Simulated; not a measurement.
# Relaxation around a Ca vacancy in CaO

A Ca vacancy in CaO, a crystal with space group Fm3̄m: charge state −2, in a supercell of 63 atoms. The atoms were relaxed with r²SCAN.

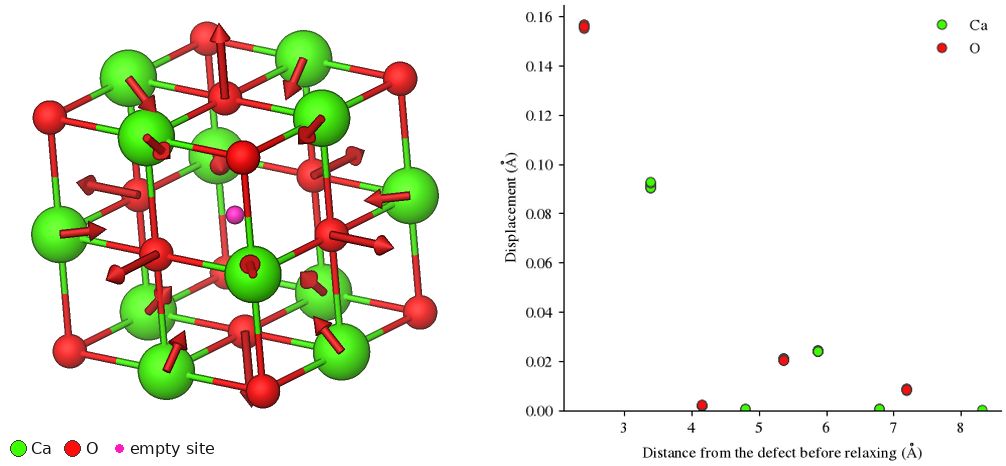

Left: the surroundings of the defect before relaxing, with arrows 10 times as long as the displacements. Right: how far each atom moves.

The nearest neighbours of the empty site are six O. Their distance from it grows from 2.40 to 2.55 Å on average. The largest displacement is 0.16 Å; beyond 4.8 Å, half the shortest distance between a defect and its periodic image, no atom moves by more than 0.03 Å.

The run (relaxation of atoms, r2SCAN, Ca31O32, 63 atoms, charge -2, k-mesh 1×1×1, cutoff 500 eV) took 1.7 min on 4 threads of Arm Neoverse V2, shared host.
